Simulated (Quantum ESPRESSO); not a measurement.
# ZrN (Fm-3m): phonons by level of theory, part 2 of 3

Aim: how far do the phonons of ZrN (Fm-3m) hang on the functional and the potentials?

Quantum ESPRESSO 7.5; DFT LDA, scalar-relativistic, plane waves, PseudoDojo norm-conserving pseudopotentials.

So far. Step 5 (Linear response at Γ): The acoustic modes at Γ come out as far as 1.0 cm⁻¹ from zero, where they should vanish, a small numerical error.

### 6. Zone-centre analysis

A rigid shift of the crystal must cost nothing, but grids and finite bases break this; the acoustic sum rule is imposed before the matrix is diagonalised again.

dynmat.in reads:

```
 &input
    fildyn='g.dyn',
    asr='simple',
    fileig='dynmat.eig',
 /
```

Run with:

```sh
> dynmat.x -in dynmat.in > dynmat.out
```

Output:

```text
[banner, memory and clock lines left out]
Program DYNMAT v.7.5

     Reading Dynamical Matrix from file g.dyn
     ...Force constants read
     ...epsilon and Z* not read (not found on file)
     A direction for q was not specified:TO-LO splitting will be absent

     Polarizability (A^3 units)
     multiply by 1.000000 for Clausius-Mossotti correction
         0.000000    0.000000    0.000000
         0.000000    0.000000    0.000000
         0.000000    0.000000    0.000000

     IR activities are in (D/A)^2/amu units

# mode   [cm-1]    [THz]      IR
    1      0.00    0.0000    0.0000
    2      0.00    0.0000    0.0000
    3      0.00    0.0000    0.0000
    4    513.88   15.4058    0.0000
    5    513.88   15.4058    0.0000
    6    513.88   15.4058    0.0000
```

Run time: 0.91 s. Hardware: 1 thread of Intel Xeon at 2.50GHz (Skylake/Cascade Lake), shared host.

Unit eigenvectors of the mass-weighted matrix after the sum rule; no LO-TO term. The modes at Γ (shares of kinetic energy by element, %):

```
mode  frequency (cm⁻¹)  symmetry  Zr %  N %
   1               0.0  acoustic    87   13
   2               0.0  acoustic    87   13
   3               0.0  acoustic    87   13
   4             513.9       T1u    13   87
   5             513.9       T1u    13   87
   6             513.9       T1u    13   87
```

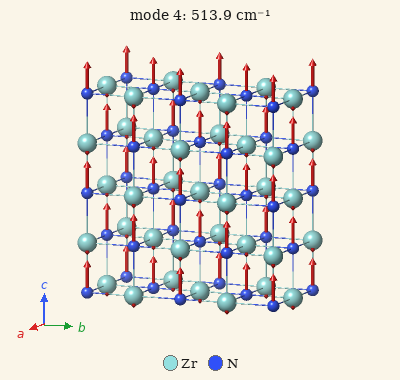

Displacement patterns of mode 4 at Γ; arrows are exaggerated. 1×2×2 conventional cells are drawn. Some periodic images of atoms are drawn too.

The rule moves no optical mode by more than 0.1 cm⁻¹.

### 7. Relaxing the cell and atoms, PBE, PseudoDojo NC

Each level has its own equilibrium cell, and frequencies belong to that cell.

The potential files change with the level, under the same file names as before.

This step: DFT PBE, scalar-relativistic, plane waves, PseudoDojo norm-conserving pseudopotentials (Quantum ESPRESSO 7.5).

relax.in reads:

```
 &control
    calculation='vc-relax',
    prefix='x',
    outdir='./tmp',
    pseudo_dir='./pseudo',
    tprnfor=.true.,
    tstress=.true.,
    forc_conv_thr=2.0d-05,
    etot_conv_thr=1.0d-07,
    nstep=40,
 /
 &system
    ibrav=0,
    nat=2,
    ntyp=2,
    ecutwfc=101,
    occupations='smearing',
    smearing='mv',
    degauss=0.02,
 /
 &electrons
    conv_thr=1.0d-11,
    mixing_beta=0.7,
    electron_maxstep=100,
 /
 &ions
 /
 &cell
    press_conv_thr=0.2,
 /
ATOMIC_SPECIES
 Zr     91.2240  Zr.upf
 N      14.0070  N.upf
CELL_PARAMETERS angstrom
     0.000000000    2.263249783    2.263249783
     2.263249783    0.000000000    2.263249783
     2.263249783    2.263249783    0.000000000
ATOMIC_POSITIONS crystal
 Zr     0.500000000   0.500000000   0.500000000
 N      0.000000000   0.000000000   0.000000000
K_POINTS automatic
 14 14 14 0 0 0
```

Run with:

```sh
> OMP_NUM_THREADS=1 mpirun -n 4 pw.x -nk 4 -in relax.in > relax.out
```

Output:

```text
[banners, grids, parts of the stress and lines that vanish by symmetry left out]
[banner, memory and clock lines left out]
Program PWSCF v.7.5

[...]
kinetic-energy cutoff     =     101.0000  Ry
     charge density cutoff     =     404.0000  Ry
     scf convergence threshold =      1.0E-11
[...]
energy convergence thresh.=      1.0E-07
     force convergence thresh. =      2.0E-05
     press convergence thresh. =      2.0E-01
     Exchange-correlation= PBE
                           (   1   4   3   4   0   0   0)
[...]
48 Sym. Ops., with inversion, found
[...]
number of k points=   104  Marzari-Vanderbilt smearing, width (Ry)=  0.0200
[...]
End of self-consistent calculation
[...]
the Fermi energy is    18.5583 ev
!    total energy              =    -122.24361717 Ry
[...]
(   1   4   3   4   0   0   0)
[...]
48 Sym. Ops., with inversion, found
[...]
number of k points=   104  Marzari-Vanderbilt smearing, width (Ry)=  0.0200
[...]
c_bands:  1 eigenvalues not converged
     c_bands:  1 eigenvalues not converged
     c_bands:  1 eigenvalues not converged
     c_bands:  1 eigenvalues not converged
     c_bands:  1 eigenvalues not converged
[...]
End of self-consistent calculation
[...]
the Fermi energy is    17.6816 ev
!    total energy              =    -122.24663119 Ry
[...]
convergence has been achieved in  16 iterations
[...]
atom    1 type  1   force =    -0.00000000    0.00000000    0.00000000
     atom    2 type  2   force =     0.00000000   -0.00000000    0.00000000
     Total force =     0.000000     Total SCF correction =     0.000000
[...]
total   stress  (Ry/bohr**3)                   (kbar)     P=       -0.03
[...]
XML data file, charge density, pseudopotentials, collected wavefunctions
```

Wall time 3.8 min (4 MPI ranks); 14 min of CPU time.

Step by step:

| step | energy less that of the first step (eV) | largest force (eV/Å) | pressure (GPa) | volume (Å³) |
| --- | --- | --- | --- | --- |
| 1 | 0.0000 | 0.0000 | 12.57 | 23.19 |
| 2 | -0.0351 | 0.0000 | -4.22 | 24.70 |
| 3 | -0.0409 | 0.0000 | -0.32 | 24.30 |
| 4 | -0.0409 | 0.0000 | 0.01 | 24.27 |
| 5 | -0.0409 | 0.0000 | 0.00 | 24.27 |
| 6 | -0.0410 | 0.0000 | 0.00 | 24.27 |

```csv
"conventional cell, symmetrised",before,after,change
a (Å),4.526,4.596,+1.5 %
b (Å),4.526,4.596,+1.5 %
c (Å),4.526,4.596,+1.5 %
volume (Å³/atom),11.59,12.14,+4.7 %
```

The relaxed structure:

```xyz
2
Lattice="0.0000 2.2981 2.2981 2.2981 0.0000 2.2981 2.2981 2.2981 0.0000" Properties=species:S:1:pos:R:3 pbc="T T T"
Zr    2.2981    2.2981    2.2981
N     0.0000    0.0000    0.0000
```

Numbers from this step:

* volume per atom: 12.14 Å³
* pressure: -0.003000 GPa

The volume changes by +4.7 % from the cell with which this run began.

### 8. Ground state, PBE, PseudoDojo NC

scf.in reads:

```
 &control
    calculation='scf',
    prefix='x',
    outdir='./tmp',
    pseudo_dir='./pseudo',
    tprnfor=.true.,
    tstress=.true.,
 /
 &system
    ibrav=0,
    nat=2,
    ntyp=2,
    ecutwfc=84.0,
    occupations='smearing',
    smearing='mv',
    degauss=0.02,
 /
 &electrons
    conv_thr=1.0d-12,
    mixing_beta=0.7,
    electron_maxstep=100,
 /
ATOMIC_SPECIES
 Zr     91.2240  Zr.upf
 N      14.0070  N.upf
CELL_PARAMETERS angstrom
     0.000000000    2.298064286    2.298064286
     2.298064286    0.000000000    2.298064286
     2.298064286    2.298064286    0.000000000
ATOMIC_POSITIONS crystal
 Zr     0.500000000   0.500000000   0.500000000
 N      0.000000000   0.000000000   0.000000000
K_POINTS automatic
 14 14 14 0 0 0
```

Run with:

```sh
> OMP_NUM_THREADS=1 mpirun -n 4 pw.x -nk 4 -in scf.in > scf.out
```

Output:

```text
[banners, grids, parts of the stress and lines that vanish by symmetry left out]
[banner, memory and clock lines left out]
Program PWSCF v.7.5

[...]
kinetic-energy cutoff     =      84.0000  Ry
     charge density cutoff     =     336.0000  Ry
     scf convergence threshold =      1.0E-12
[...]
Exchange-correlation= PBE
                           (   1   4   3   4   0   0   0)
[...]
48 Sym. Ops., with inversion, found
[...]
number of k points=   104  Marzari-Vanderbilt smearing, width (Ry)=  0.0200
[...]
End of self-consistent calculation
[...]
the Fermi energy is    17.6816 ev
!    total energy              =    -122.24660343 Ry
[...]
convergence has been achieved in  16 iterations
[...]
atom    1 type  1   force =    -0.00000000   -0.00000000    0.00000000
     atom    2 type  2   force =     0.00000000    0.00000000   -0.00000000
     Total force =     0.000000     Total SCF correction =     0.000000
[...]
total   stress  (Ry/bohr**3)                   (kbar)     P=       -0.03
[...]
XML data file, charge density, pseudopotentials, collected wavefunctions
```

Wall time 38 s (4 MPI ranks); 2.4 min of CPU time.

### 9. Linear response at Γ, PBE, PseudoDojo NC

It starts from a fresh copy of the ground state of step 8.

ph.in reads:

```
phonons
 &inputph
    prefix='x',
    outdir='./tmp',
    fildyn='g.dyn',
    tr2_ph=1.0d-18,
    alpha_mix(1)=0.4,
    nmix_ph=8,
 /
0.000000000000 0.000000000000 0.000000000000
```

Run with:

```sh
> OMP_NUM_THREADS=1 mpirun -n 4 ph.x -nk 4 -in ph.in > ph.out
```

Output:

```text
[banners, grids, parts of the stress and lines that vanish by symmetry left out]
[banner, memory and clock lines left out]
Program PHONON v.7.5

[...]
Exchange-correlation= PBE
                           (   1   4   3   4   0   0   0)
[...]
kinetic-energy cut-off    =      84.0000  Ry
     charge density cut-off    =     336.0000  Ry
     convergence threshold     =      1.0E-18
[...]
Exchange-correlation= PBE
                           (   1   4   3   4   0   0   0)
[...]
q = (   0.0000000   0.0000000   0.0000000 )
     49 Sym.Ops. (with q -> -q+G )
     G cutoff =  321.0197  (  16889 G-vectors)     FFT grid: ( 36, 36, 36)
     number of k points=   104  Marzari-Vanderbilt smearing, width (Ry)=  0.0200
[...]
Mode symmetry, O_h (m-3m)  point group:
[...]
Representation #   1 modes #   1   2   3
[...]
End of self-consistent calculation
     Convergence has been achieved
     Representation #   2 modes #   4   5   6
[...]
End of self-consistent calculation
     Convergence has been achieved
[...]
q = (    0.000000000   0.000000000   0.000000000 )
[...]
freq (    1) =       0.032673 [THz] =       1.089862 [cm-1]
     freq (    2) =       0.032673 [THz] =       1.089862 [cm-1]
     freq (    3) =       0.032673 [THz] =       1.089862 [cm-1]
     freq (    4) =      14.303723 [THz] =     477.120828 [cm-1]
     freq (    5) =      14.303723 [THz] =     477.120828 [cm-1]
     freq (    6) =      14.303723 [THz] =     477.120828 [cm-1]
[...]
Mode symmetry, O_h (m-3m)  point group:
     freq (   1-   3) =          1.1  [cm-1]   --> T_1u G_15  G_4- I
     freq (   4-   6) =        477.1  [cm-1]   --> T_1u G_15  G_4- I
```

It took 5.4 min on 4 MPI ranks; 20 min of CPU time.

Numbers from this step:

```yaml
largest_acoustic_frequency_at_the_zone_centre_before_the_sum_rule: 1.09 cm⁻¹
highest_optical_zone_centre_mode_no_lo_to_term: 477.1 cm⁻¹
lowest_optical_zone_centre_mode: 477.1 cm⁻¹
```

The acoustic modes at Γ come out as far as 1.1 cm⁻¹ from zero, where they should vanish, a small numerical error.

### 10. Modes with the sum rule, PBE, PseudoDojo NC

dynmat.in is that of step 6.

Run with:

```sh
> dynmat.x -in dynmat.in > dynmat.out
```

Output:

```text
[banner, memory and clock lines left out]
Program DYNMAT v.7.5

     Reading Dynamical Matrix from file g.dyn
     ...Force constants read
     ...epsilon and Z* not read (not found on file)
     A direction for q was not specified:TO-LO splitting will be absent

     Polarizability (A^3 units)
     multiply by 1.000000 for Clausius-Mossotti correction
         0.000000    0.000000    0.000000
         0.000000    0.000000    0.000000
         0.000000    0.000000    0.000000

     IR activities are in (D/A)^2/amu units

# mode   [cm-1]    [THz]      IR
    1     -0.00   -0.0000    0.0000
    2     -0.00   -0.0000    0.0000
    3      0.00    0.0000    0.0000
    4    477.12   14.3036    0.0000
    5    477.12   14.3036    0.0000
    6    477.12   14.3036    0.0000
```

Elapsed: 0.89 s, on 1 thread.

Unit eigenvectors of the mass-weighted matrix after the sum rule; no LO-TO term. The modes at Γ (shares of kinetic energy by element, %):

| mode | frequency (cm⁻¹) | symmetry | Zr % | N % |
| --- | --- | --- | --- | --- |
| 1 | 0.0 | acoustic | 87 | 13 |
| 2 | 0.0 | acoustic | 87 | 13 |
| 3 | 0.0 | acoustic | 87 | 13 |
| 4 | 477.1 | T1u | 13 | 87 |
| 5 | 477.1 | T1u | 13 | 87 |
| 6 | 477.1 | T1u | 13 | 87 |

With PBE and PseudoDojo NC the highest optical mode lies at 477 cm⁻¹, -7.2 % from the first level, in a cell 4.7 % larger.

### 11. Check by a frozen phonon, PBE, PseudoDojo NC

The atoms are moved along one mode, by 0.015 Å at most in any Cartesian component, and the restoring forces give its frequency without the response code: a check of the response kernel of this functional.

frozen.in, as its differences from scf.in of step 8:

```diff
@@ -6,3 +6,2 @@
     tprnfor=.true.,
-    tstress=.true.,
  /
@@ -18,3 +17,3 @@
  &electrons
-    conv_thr=1.0d-12,
+    conv_thr=1.0d-11,
     mixing_beta=0.7,
@@ -30,4 +29,4 @@
 ATOMIC_POSITIONS crystal
- Zr     0.500000000   0.500000000   0.500000000
- N      0.000000000   0.000000000   0.000000000
+ Zr     0.499498956   0.500501044   0.499498956
+ N      0.003263616  -0.003263616   0.003263616
 K_POINTS automatic
```

Run with:

```sh
> OMP_NUM_THREADS=1 mpirun -n 4 pw.x -nk 4 -in frozen.in > frozen.out
```

Output:

```text
[banner, memory and clock lines left out]
Program PWSCF v.7.5

     Message from routine setup:
     using ibrav=0 with symmetry is DISCOURAGED, use correct ibrav instead

     G-vector sticks info

     bravais-lattice index     =            0
     lattice parameter (alat)  =       6.1415  a.u.
     unit-cell volume          =     163.7997 (a.u.)^3
     number of atoms/cell      =            2
     number of atomic types    =            2
     number of electrons       =        17.00
     number of Kohn-Sham states=           13
     kinetic-energy cutoff     =      84.0000  Ry
     charge density cutoff     =     336.0000  Ry
     scf convergence threshold =      1.0E-11
     mixing beta               =       0.7000
     number of iterations used =            8  plain     mixing
     Exchange-correlation= PBE
                           (   1   4   3   4   0   0   0)

     celldm(1)=   6.141522  celldm(2)=   0.000000  celldm(3)=   0.000000
     celldm(4)=   0.000000  celldm(5)=   0.000000  celldm(6)=   0.000000

     crystal axes: (cart. coord. in units of alat)
               a(1) = (   0.000000   0.707107   0.707107 )
               a(2) = (   0.707107   0.000000   0.707107 )
               a(3) = (   0.707107   0.707107   0.000000 )

     reciprocal axes: (cart. coord. in units 2 pi/alat)
               b(1) = ( -0.707107  0.707107  0.707107 )
               b(2) = (  0.707107 -0.707107  0.707107 )
               b(3) = (  0.707107  0.707107 -0.707107 )

     PseudoPot. # 1 for Zr read from file:
     ./pseudo/Zr.upf
     Pseudo is Norm-conserving + core correction, Zval = 12.0
     Using radial grid of 1622 points,  6 beta functions with:
                l(1) =   0
                l(2) =   0
                l(3) =   1
                l(4) =   1
                l(5) =   2
                l(6) =   2

     PseudoPot. # 2 for N  read from file:
     ./pseudo/N.upf
     Pseudo is Norm-conserving + core correction, Zval =  5.0
     Using radial grid of 1058 points,  4 beta functions with:
                l(1) =   0
                l(2) =   0
                l(3) =   1
                l(4) =   1

     atomic species   valence    mass     pseudopotential
     Zr               12.00    91.22400     Zr( 1.00)
     N                 5.00    14.00700     N ( 1.00)

      8 Sym. Ops. (no inversion) found

   Cartesian axes

     site n.     atom                  positions (alat units)
         1        Zr     tau(   1) = (   0.7071068   0.7063982   0.7071068  )
         2        N      tau(   2) = (  -0.0000000   0.0046155  -0.0000000  )

     number of k points=   244  Marzari-Vanderbilt smearing, width (Ry)=  0.0200

     Number of k-points >= 100: set verbosity='high' to print them.

     Dense  grid:    16889 G-vectors     FFT dimensions: (  36,  36,  36)

     Initial potential from superposition of free atoms

     starting charge      16.9976, renormalised to      17.0000
     Starting wfcs are   14 randomized atomic wfcs

     per-process dynamical memory:    42.2 Mb

     Self-consistent Calculation

     iteration #  1     ecut=    84.00 Ry     beta= 0.70
     Davidson diagonalization with overlap
     ethr =  1.00E-02,  avg # of iterations =  2.2

     total energy              =    -121.92955020 Ry
     estimated scf accuracy    <       0.59237177 Ry

     iteration #  2     ecut=    84.00 Ry     beta= 0.70
     Davidson diagonalization with overlap
     ethr =  3.48E-03,  avg # of iterations =  2.6

     total energy              =    -121.95875746 Ry
     estimated scf accuracy    <       1.57954849 Ry

     iteration #  3     ecut=    84.00 Ry     beta= 0.70
     Davidson diagonalization with overlap
     ethr =  3.48E-03,  avg # of iterations =  2.1

     total energy              =    -122.24530585 Ry
     estimated scf accuracy    <       0.00533856 Ry

     iteration #  4     ecut=    84.00 Ry     beta= 0.70
     Davidson diagonalization with overlap
     ethr =  3.14E-05,  avg # of iterations =  4.5

     total energy              =    -122.24507016 Ry
     estimated scf accuracy    <       0.00431248 Ry

     iteration #  5     ecut=    84.00 Ry     beta= 0.70
     Davidson diagonalization with overlap
     ethr =  2.54E-05,  avg # of iterations =  2.2

     total energy              =    -122.24644501 Ry
     estimated scf accuracy    <       0.00303629 Ry

     iteration #  6     ecut=    84.00 Ry     beta= 0.70
     Davidson diagonalization with overlap
     ethr =  1.79E-05,  avg # of iterations =  1.0

     total energy              =    -122.24639545 Ry
     estimated scf accuracy    <       0.00060080 Ry

     iteration #  7     ecut=    84.00 Ry     beta= 0.70
     Davidson diagonalization with overlap
     ethr =  3.53E-06,  avg # of iterations =  2.1

     total energy              =    -122.24648757 Ry
     estimated scf accuracy    <       0.00000699 Ry

     iteration #  8     ecut=    84.00 Ry     beta= 0.70
     Davidson diagonalization with overlap
     ethr =  4.11E-08,  avg # of iterations =  4.0

     total energy              =    -122.24649192 Ry
     estimated scf accuracy    <       0.00000362 Ry

     iteration #  9     ecut=    84.00 Ry     beta= 0.70
     Davidson diagonalization with overlap
     ethr =  2.13E-08,  avg # of iterations =  1.0

     total energy              =    -122.24649116 Ry
     estimated scf accuracy    <       0.00000176 Ry

     iteration # 10     ecut=    84.00 Ry     beta= 0.70
     Davidson diagonalization with overlap
     ethr =  1.04E-08,  avg # of iterations =  2.0

     total energy              =    -122.24649159 Ry
     estimated scf accuracy    <       0.00000008 Ry

     iteration # 11     ecut=    84.00 Ry     beta= 0.70
     Davidson diagonalization with overlap
     ethr =  4.65E-10,  avg # of iterations =  1.2

     total energy              =    -122.24649158 Ry
     estimated scf accuracy    <       0.00000004 Ry

     iteration # 12     ecut=    84.00 Ry     beta= 0.70
     Davidson diagonalization with overlap
     ethr =  2.41E-10,  avg # of iterations =  1.4

     total energy              =    -122.24649159 Ry
     estimated scf accuracy    <          2.5E-09 Ry

     iteration # 13     ecut=    84.00 Ry     beta= 0.70
     Davidson diagonalization with overlap
     ethr =  1.48E-11,  avg # of iterations =  2.5

     total energy              =    -122.24649159 Ry
     estimated scf accuracy    <          2.6E-10 Ry

     iteration # 14     ecut=    84.00 Ry     beta= 0.70
     Davidson diagonalization with overlap
     ethr =  1.54E-12,  avg # of iterations =  2.8

     total energy              =    -122.24649159 Ry
     estimated scf accuracy    <          8.0E-11 Ry

     iteration # 15     ecut=    84.00 Ry     beta= 0.70
     Davidson diagonalization with overlap
     ethr =  4.72E-13,  avg # of iterations =  1.0

     total energy              =    -122.24649159 Ry
     estimated scf accuracy    <          3.2E-11 Ry

     iteration # 16     ecut=    84.00 Ry     beta= 0.70
     Davidson diagonalization with overlap
     ethr =  1.89E-13,  avg # of iterations =  2.0

     End of self-consistent calculation

     Number of k-points >= 100: set verbosity='high' to print the bands.

     the Fermi energy is    17.6814 ev

!    total energy              =    -122.24649159 Ry
     estimated scf accuracy    <          4.2E-13 Ry
     smearing contrib. (-TS)   =      -0.00020652 Ry
     internal energy E=F+TS    =    -122.24628507 Ry

     The total energy is F=E-TS. E is the sum of the following terms:
     one-electron contribution =      -5.00028870 Ry
     hartree contribution      =      13.31285866 Ry
     xc contribution           =     -26.29274647 Ry
     ewald contribution        =    -104.26610857 Ry

     convergence has been achieved in  16 iterations

     Forces acting on atoms (cartesian axes, Ry/au):

     atom    1 type  1   force =    -0.00000000    0.00684075    0.00000000
     atom    2 type  2   force =     0.00000000   -0.00684075   -0.00000000

     Total force =     0.009674     Total SCF correction =     0.000000

     XML data file, charge density, pseudopotentials, collected wavefunctions
```

Wall time 93 s (4 MPI ranks); 5.7 min of CPU time.

Numbers from this step:

* frequency from the forces: 477.1 cm⁻¹
* frequency from linear response: 477.1 cm⁻¹

The forces give 477.1 cm⁻¹ against 477.1 cm⁻¹ from linear response after the sum rule.

(Continued in part 3 of 3.)

[Host names and launcher messages were left out of these logs when they were recorded.]

[Logs are printed without paths, hosts, clocks, repeated set-up lines and the standing remarks that a program may print on its own settings, such as how far it seeks lower states.]

[Hosts, paths, dates, database ids (printed as entryN), source tags and the programs' standing remarks are cut or masked in the printed files.]
